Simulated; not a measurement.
The input:

```
crystal:
  lattice:
    - [4.9917180604, 0.0, 0.0]
    - [-2.4958590302, 4.3229546488, 0.0]
    - [0.0, 0.0, 9.2881134233]
  atoms:
    - { symbol: "Y", position: [0.0, 0.0, 0.1628771864] }
    - { symbol: "Y", position: [0.0, 0.0, 0.6628771864] }
    - { symbol: Si, position: [0.6666666667, 0.3333333333, 0.9386818113] }
    - { symbol: Si, position: [0.3333333333, 0.6666666667, 0.4386818113] }
    - { symbol: Si, position: [0.6666666667, 0.3333333333, 0.4600093144] }
    - { symbol: Si, position: [0.3333333333, 0.6666666667, 0.9600093144] }
    - { symbol: O, position: [0.6666666667, 0.3333333333, 0.2903701605] }
    - { symbol: O, position: [0.5013044813, 0.0026089626, 0.0454102024] }
    - { symbol: O, position: [0.5013044813, 0.4986955187, 0.0454102024] }
    - { symbol: O, position: [0.9973910374, 0.4986955187, 0.0454102024] }
    - { symbol: O, position: [0.0026089626, 0.5013044813, 0.5454102024] }
    - { symbol: O, position: [0.4986955187, 0.5013044813, 0.5454102024] }
    - { symbol: O, position: [0.4986955187, 0.9973910374, 0.5454102024] }
    - { symbol: O, position: [0.3333333333, 0.6666666667, 0.7903701605] }
basis:
  ecutwfc: 420
kpoints:
  mp_grid: { grid: [12, 12, 4] }
  band_path:
    path:
      - [[0.0, 0.0, 0.0], [0.5, 0.0, 0.0], [0.33333333, 0.33333333, 0.0], [0.0, 0.0, 0.0], [0.0, 0.0, 0.5], [0.5, 0.0, 0.5], [0.33333333, 0.33333333, 0.5], [0.0, 0.0, 0.5]]
      - [[0.5, 0.0, 0.5], [0.5, 0.0, 0.0]]
      - [[0.33333333, 0.33333333, 0.5], [0.33333333, 0.33333333, 0.0]]
    npoints: 10
hamiltonian:
  xc: pbe
scf:
  occupations: { method: gaussian, width: 0.1 }
  n_extra_bands: 35
output:
  forces: true
  stress: true
  eigenvalues: true
  populations: true
  dos: { projected: true, de: 0.02, nscf_kmesh: { grid: [15, 15, 5] } }
  bader: false
  write_density: true
  write_potential: true
  elf: true
  volumetric_format: npy
```

Run as:
```bash
dft run input.yaml --threads 1 --pin off --max-ram 2560MiB --backend cpu --events-out ev --progress --plain --runs-dir out
```

What does the calculation give for the electronic structure? The path is Γ–M–K–Γ–A–L–H–A|L–M|H–K.

A metal: 2 bands cross the Fermi level along this path. The last band that the electron count would fill rises to 0.49 eV above the Fermi level at A, leaving holes there, and the next band dips to 0.14 eV below it at L, holding electrons: an overlap of 0.63 eV. At Γ the nearest levels lie 0.13 eV below and 1.13 eV above the Fermi level.

The structure is an invented one, so it need not be a known or stable phase.

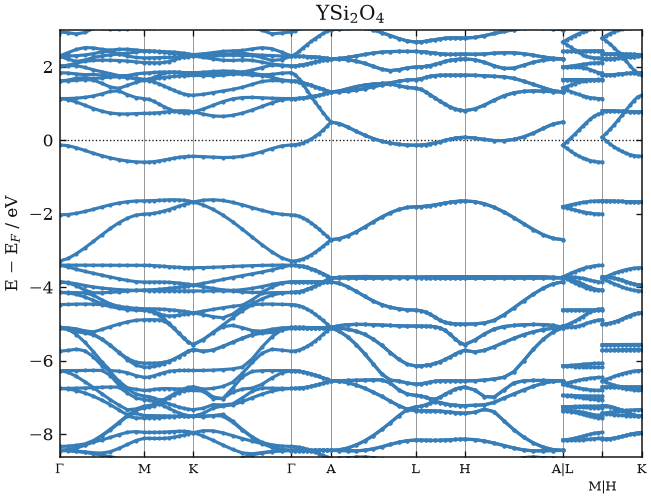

Band structure. Energies are counted from the Fermi level.

Time and hardware: the PBE single point behind this (14 atoms in its input) took 6.2 min of wall time on one thread of Arm Neoverse V1, with a peak memory of 1.1 GiB. The host was shared, and the program was a development build.
